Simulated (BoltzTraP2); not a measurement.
# BeSe: S against the chemical potential

BeSe in the cubic space group F4̄3m, with a = 5.081 Å. Bands from the unnamed code with PBE and spin–orbit coupling, interpolated and summed by BoltzTraP2 with a constant relaxation time.

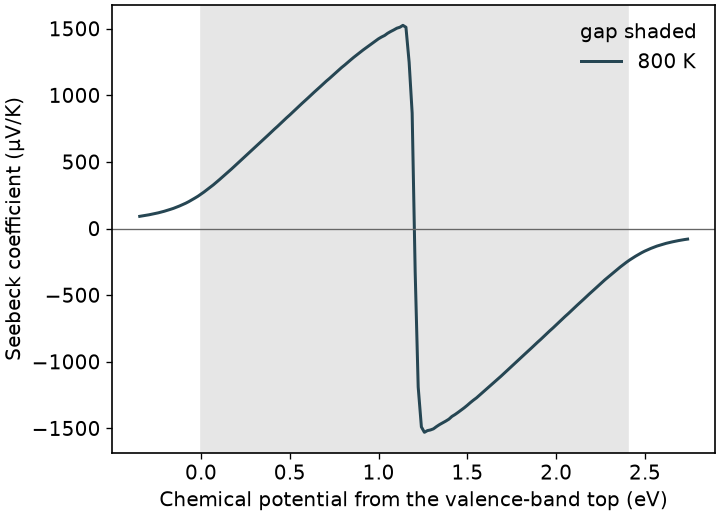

At 800 K S reaches 1525 µV/K on the hole side of the gap and −1530 µV/K on the electron side. It passes through zero at 1.20 eV, where the parts of holes and electrons cancel, close to the middle of the gap. The rule of Goldsmid and Sharp, E_g ≈ 2e|S|T at the largest |S|, gives 2.45 eV; the gap of these bands is 2.41 eV. PBE tends to make gaps too small, and the peaks with them.

Unless a measurement is named, the values are calculated.

Wall times in the study that this comes from, which may hold more runs than are used here (PBE, spin-orbit, BeSe, 2 atoms), all on 2 threads of Arm Neoverse V2, shared host:

| program | run | k-mesh | cutoff | dense mesh | wall time |
| --- | --- | --- | --- | --- | --- |
| unnamed code | SCF | 10×10×10 | 420 eV | – | 6 s |
| unnamed code | SCF, dense-mesh levels and bands, from a saved state | 10×10×10 | 420 eV | 20×20×20 | 31 s |
| BoltzTraP2 | BoltzTraP2 interpolation and integration | – | – | 20×20×20 | 7.7 s |
